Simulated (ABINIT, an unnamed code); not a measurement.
## K2LiGaF6 (Fm-3m): G0W0 with ABINIT, start to end

How does a plane-wave GW calculation on K2LiGaF6 (Fm-3m) run from the first input to the gap?

Program: ABINIT 10.8.3. Level of theory: PBEsol and many-body steps on it, plane waves. Results are calculated unless marked as measured.

### Step 1. Starting point

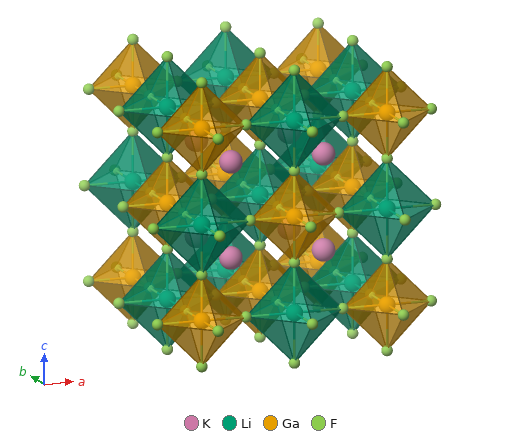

The starting structure, seen slightly off an axis (potassium pink, lithium teal, gallium orange, fluorine green). This picture shows the conventional cell, with its axes. Some periodic images of atoms are drawn too.

The cell and positions are those that the Materials Project relaxed with its own functionals (PBE, PBE+U or r2SCAN), kept fixed.

### Step 2. Ground state

This step: ABINIT 10.8.3; DFT, PBEsol, plane waves, norm-conserving pseudopotentials.

The ground-state density comes first.

The input, run.abi:

```
acell 3*1.0 Angstrom
rprim 
  -0.000000000000 4.054210000000 4.054210000000
  4.054210000000 -0.000000000000 4.054210000000
  4.054210000000 4.054210000000 -0.000000000000
ntypat 4
znucl 19 3 31 9
natom 10
typat 1 1 2 3 4 4 4 4 4 4
xred 
  0.750000000000 0.750000000000 0.750000000000
  0.250000000000 0.250000000000 0.250000000000
  0.500000000000 0.500000000000 0.500000000000
  0.000000000000 0.000000000000 0.000000000000
  0.761506000000 0.238494000000 0.238494000000
  0.238494000000 0.238494000000 0.761506000000
  0.238494000000 0.761506000000 0.761506000000
  0.238494000000 0.761506000000 0.238494000000
  0.761506000000 0.238494000000 0.761506000000
  0.761506000000 0.761506000000 0.238494000000
pp_dirpath "pseudos"
pseudos "K.upf, Li.upf, Ga.upf, F.upf"
ecut 45
ngkpt 4 4 4
nshiftk 1
shiftk 0 0 0
kptopt 1
chksymbreak 0
nband 51
occopt 1
tolvrs 1e-10
nstep 60
prtwf 0
optforces 0
optstress 0
indata_prefix "in"
outdata_prefix "out"
tmpdata_prefix "tmp"
```

Command:

```console
OMP_NUM_THREADS=1 mpirun -n 4 abinit run.abi > log
```

Numbers of over 12 decimals in the logs are rounded to 6 here.

Log:

```text
.Version 10.8.3 of ABINIT. v10.8.2 released Aug 2026.

 Symmetries : space group Fm -3 m (#225); Bravais cF (face-center cubic)
================================================================================
 Values of the parameters that define the memory need of the present run
     intxc =       0    ionmov =       0      iscf =       7    lmnmax =       6
     lnmax =       6     mgfft =      72  mpssoang =       3    mqgrid =    3001
     natom =      10  nloc_mem =       1    nspden =       1   nspinor =       1
    nsppol =       1      nsym =      48    n1xccc =    2501    ntypat =       4
    occopt =       1   xclevel =       2
-    mband =          51        mffmem =           1         mkmem =           2
       mpw =       12972          nfft =      373248          nkpt =           8
================================================================================
  Rough estimation (10% accuracy) of disk space for files :
================================================================================

--------------------------------------------------------------------------------
------------- Echo of variables that govern the present computation ------------
--------------------------------------------------------------------------------
 -outvars: echo values of preprocessed input variables --------
            acell      1.8897261259E+00  1.8897261259E+00  1.8897261259E+00 Bohr

      chksymbreak           0
             ecut      4.50000000E+01 Hartree
-          fftalg         312

              ixc     -116133
              kpt      0.00000000E+00  0.00000000E+00  0.00000000E+00
                       2.50000000E-01  0.00000000E+00  0.00000000E+00
                       5.00000000E-01  0.00000000E+00  0.00000000E+00
                       2.50000000E-01  2.50000000E-01  0.00000000E+00
                       5.00000000E-01  2.50000000E-01  0.00000000E+00
                      -2.50000000E-01  2.50000000E-01  0.00000000E+00
                       5.00000000E-01  5.00000000E-01  0.00000000E+00
                      -2.50000000E-01  5.00000000E-01  2.50000000E-01
         kptrlatt        4    0    0      0    4    0      0    0    4
          kptrlen      4.33391208E+01
P           mkmem           2
            natom          10
            nband          51
            ngfft          72      72      72
             nkpt           8
            nstep          60
             nsym          48
           ntypat           4
              occ      2.000000  2.000000  2.000000  2.000000  2.000000  2.000000
                       2.000000  2.000000  2.000000  2.000000  2.000000  2.000000
                       2.000000  2.000000  2.000000  2.000000  2.000000  2.000000
                       2.000000  2.000000  2.000000  2.000000  2.000000  2.000000
                       2.000000  2.000000  2.000000  2.000000  2.000000  2.000000
                       2.000000  2.000000  2.000000  2.000000  2.000000  2.000000
                       2.000000  2.000000  2.000000  2.000000  2.000000  2.000000
                       0.000000  0.000000  0.000000  0.000000  0.000000  0.000000
                       0.000000  0.000000  0.000000
        optforces           0
        optstress           0
            prtwf           0
            rprim     -0.0000000000E+00  4.0542100000E+00  4.0542100000E+00
                       4.0542100000E+00 -0.0000000000E+00  4.0542100000E+00
                       4.0542100000E+00  4.0542100000E+00 -0.0000000000E+00
          spgroup         225

           tolvrs      1.00000000E-10

             xred      7.5000000000E-01  7.5000000000E-01  7.5000000000E-01
[...]
znucl       19.00000    3.00000   31.00000    9.00000

================================================================================

 chkinp: Checking input parameters for consistency.

================================================================================
== DATASET  1 ==================================================================
-   mpi_nproc: 4, omp_nthreads: 1 (-1 if OMP is not activated)

--- !DatasetInfo
iteration_state: {dtset: 1, }
dimensions: {natom: 10, nkpt: 8, mband: 51, nsppol: 1, nspinor: 1, nspden: 1, mpw: 12972, }
cutoff_energies: {ecut:  45.0, pawecutdg:  -1.0, }
electrons: {nelect:   8.40000000E+01, charge:   0.00000000E+00, occopt:   1.00000000E+00, tsmear:   1.00000000E-02, }

 Real(R)+Recip(G) space primitive vectors, cartesian coordinates (Bohr,Bohr^-1):
 R(1)=  0.0000000  7.6613466  7.6613466  G(1)= -0.0652627  0.0652627  0.0652627
 R(2)=  7.6613466  0.0000000  7.6613466  G(2)=  0.0652627 -0.0652627  0.0652627
 R(3)=  7.6613466  7.6613466  0.0000000  G(3)=  0.0652627  0.0652627 -0.0652627
 Unit cell volume ucvol=  8.9938434E+02 bohr^3
 Angles (23,13,12)=  6.00000000E+01  6.00000000E+01  6.00000000E+01 degrees

 getcut: wavevector=  0.0000  0.0000  0.0000  ngfft=  72  72  72
         ecut(hartree)=     45.000   => boxcut(ratio)=   2.20060

 getcut : COMMENT -
  Note that boxcut > 2.2 ; recall that boxcut=Gcut(box)/Gcut(sphere) = 2
  is sufficient for exact treatment of convolution.
  Such a large boxcut is a waste : you could raise ecut
  e.g. ecut=   54.479679 Hartrees makes boxcut=2

--- Pseudopotential description ------------------------------------------------
- K Generated using ONCVPSP code by D. R. Hamann
[...]
--- l  ekb(1:nproj) -->
[...]
2   -2.394754
 pspatm: atomic psp has been read  and splines computed

   5.84890205E+03                                ecore*ucvol(ha*bohr**3)
--------------------------------------------------------------------------------

_setup2: Arith. and geom. avg. npw (full set) are   12959.703   12959.688

================================================================================

--- !BeginCycle
iteration_state: {dtset: 1, }
solver: {iscf: 7, nstep: 60, nline: 4, wfoptalg: 0, }
tolerances: {tolvrs: 1.00E-10, }

     iter   Etot(hartree)      deltaE(h)  residm     vres2
 ETOT  1  -456.83713274915    -4.568E+02 4.841E-01 2.936E+04
 ETOT  2  -459.23900630303    -2.402E+00 4.474E-02 4.119E+04
 ETOT  3  -462.73465306020    -3.496E+00 4.850E-02 4.900E+03
 ETOT  4  -462.89000752398    -1.554E-01 1.749E-02 3.193E+03
 ETOT  5  -463.01456524518    -1.246E-01 9.372E-03 1.195E+03
 ETOT  6  -463.07804797705    -6.348E-02 5.501E-03 2.196E+02
 ETOT  7  -463.08817443787    -1.013E-02 1.354E-02 3.506E+01
 ETOT  8  -463.09059519374    -2.421E-03 1.617E-03 1.143E-01
 ETOT  9  -463.09061071957    -1.553E-05 1.652E-03 2.852E-02
 ETOT 10  -463.09061448943    -3.770E-06 6.593E-04 1.610E-04
 ETOT 11  -463.09061450897    -1.954E-08 6.339E-04 1.000E-05
 ETOT 12  -463.09061450924    -2.783E-10 3.263E-04 8.120E-07
 ETOT 13  -463.09061450928    -3.246E-11 5.607E-04 1.120E-07
 ETOT 14  -463.09061450930    -2.672E-11 1.632E-04 9.888E-09
 ETOT 15  -463.09061450932    -1.182E-11 3.105E-04 7.275E-11

 At SCF step   15       vres2   =  7.27E-11 < tolvrs=  1.00E-10 =>converged.

--- !ResultsGS
iteration_state: {dtset: 1, }
comment   : Summary of ground state results
lattice_vectors:
- [ -0.0000000,   7.6613466,   7.6613466, ]
- [  7.6613466,  -0.0000000,   7.6613466, ]
- [  7.6613466,   7.6613466,  -0.0000000, ]
lattice_lengths: [  10.83478,   10.83478,   10.83478, ]
lattice_angles: [ 60.000,  60.000,  60.000, ] # degrees, (23, 13, 12)
lattice_volume:   8.9938434E+02
convergence: {deltae: -1.182E-11, res2:  7.275E-11, residm:  3.105E-04, diffor:  0.000E+00, }
etotal    :  -4.63090615E+02
entropy   :   0.00000000E+00
fermie    :   2.82227159E-03
cartesian_stress_tensor: null
pressure_GPa: null
xred      :
- [  7.5000E-01,   7.5000E-01,   7.5000E-01,  K]
- [  2.5000E-01,   2.5000E-01,   2.5000E-01,  K]
- [  5.0000E-01,   5.0000E-01,   5.0000E-01, Li]
- [  0.0000E+00,   0.0000E+00,   0.0000E+00, Ga]
- [  7.6151E-01,   2.3849E-01,   2.3849E-01,  F]
- [  2.3849E-01,   2.3849E-01,   7.6151E-01,  F]
- [  2.3849E-01,   7.6151E-01,   7.6151E-01,  F]
- [  2.3849E-01,   7.6151E-01,   2.3849E-01,  F]
- [  7.6151E-01,   2.3849E-01,   7.6151E-01,  F]
- [  7.6151E-01,   7.6151E-01,   2.3849E-01,  F]
cartesian_forces: null
force_length_stats: {min: null, max: null, mean: null, }

 Integrated electronic density in atomic spheres:
 ------------------------------------------------
 Atom  Sphere_radius  Integrated_density
[...]
================================================================================

 ----iterations are completed or convergence reached----

 Mean square residual over all n,k,spin=   26.866E-07; max=  31.055E-05
 reduced coordinates (array xred) for   10 atoms
[...]
0.238494000000      0.761506000000      0.761506000000
       0.238494000000      0.761506000000      0.238494000000
       0.761506000000      0.238494000000      0.761506000000
       0.761506000000      0.761506000000      0.238494000000
 rms dE/dt=  0.0000E+00; max dE/dt=  0.0000E+00; dE/dt below (all hartree)
    1       0.000000000000      0.000000000000      0.000000000000
    2       0.000000000000      0.000000000000      0.000000000000
    3       0.000000000000      0.000000000000      0.000000000000
    4       0.000000000000      0.000000000000      0.000000000000
    5       0.000000000000      0.000000000000      0.000000000000
    6       0.000000000000      0.000000000000      0.000000000000
    7       0.000000000000      0.000000000000      0.000000000000
    8       0.000000000000      0.000000000000      0.000000000000
    9       0.000000000000      0.000000000000      0.000000000000
   10       0.000000000000      0.000000000000      0.000000000000

 cartesian coordinates (angstrom) at end:
[...]
6      4.054210     4.054210     1.933810
    7      6.174610     4.054210     4.054210
    8      4.054210     1.933810     4.054210
    9      4.054210     6.174610     4.054210
   10      4.054210     4.054210     6.174610
 length scales=  1.889726125908  1.889726125908  1.889726125908 bohr
              =  1.000000000000  1.000000000000  1.000000000000 angstroms
 prteigrs : about to open file out_EIG
 Fermi (or HOMO) energy (hartree) =   0.00282   Average Vxc (hartree)=  -0.35908
 Eigenvalues (hartree) for nkpt=   8  k points:
 kpt#   1, nband= 51, wtk=  0.01563, kpt=  0.0000  0.0000  0.0000 (reduced coord)
  -5.13848   -3.33163   -3.33163   -3.33163   -1.49921   -0.93075   -0.92890   -0.73629
  -0.71577   -0.71577   -0.71577   -0.71119   -0.71119   -0.41090   -0.41090   -0.41090
  -0.40734   -0.40734   -0.33152   -0.33152   -0.33152   -0.32633   -0.32633   -0.32633
  -0.17955   -0.10080   -0.10080   -0.10080   -0.05204   -0.05204   -0.05204   -0.01922
  -0.01922   -0.01922   -0.01840   -0.01840   -0.01184   -0.01184   -0.01184    0.00282
   0.00282    0.00282    0.22390    0.36560    0.36560    0.36560    0.37527    0.37527
   0.37703    0.45861    0.45861
 prteigrs : prtvol=0 or 1, do not print more k-points.

--- !EnergyTerms
iteration_state     : {dtset: 1, }
comment             : Components of total free energy in Hartree
kinetic             :  2.43767302092558E+02
hartree             :  1.93510693335906E+02
xc                  : -7.24656204140704E+01
Ewald energy        : -2.28148226968606E+02
psp_core            :  6.50322872783312E+00
local_psp           : -5.35445517059632E+02
non_local_psp       : -7.08124742233041E+01
total_energy        : -4.63090614509316E+02
total_energy_eV     : -1.26013375783017E+04
band_energy         : -5.52728271535568E+01

== END DATASET(S) ==============================================================
================================================================================

 -outvars: echo values of variables after computation  --------
           etotal     -4.6309061451E+02
            nband          51
             nkpt           8
          spgroup         225
 [... the other variables as echoed above ...]

 Calculation completed.
```

It took 3.2 min on 4 MPI ranks of Intel Xeon Platinum 8175M at 2.50GHz (Skylake/Cascade Lake), shared host; peak memory 0.73 GiB.

This step gave:

- total energy: -12601.3376 eV
- gap: 6.016 eV
- k of the valence top: 0, 0, 0
- k of the conduction bottom: 0, 0, 0
- least direct gap: 6.016 eV

The gap is direct, at Γ.

(Part 1 of 3 ends here.)

[Paths, hosts, dates, memory and timing lines, banners, echoed tables and standing remarks are left out of the program output.]

[Logs are printed without paths, hosts, clocks, repeated set-up lines and the standing remarks that a program may print on its own settings, such as how far it seeks lower states.]

[Runs of the session that timed out or met a known fault of the program may be left out.]

[Hosts, paths, dates, database ids (printed as entryN), source tags and the programs' standing remarks are cut or masked in the printed files.]

[G0W0 gaps are taken among the corrected bands and points alone; a level outside them can change the order at an edge.]

[Where the unnamed code stands beside ABINIT at settings called matched, ABINIT's density can come from a denser mesh and the files from another edition; pairs whose starting gaps differed by over 0.03 eV were left out, so agreement reads better than it is.]
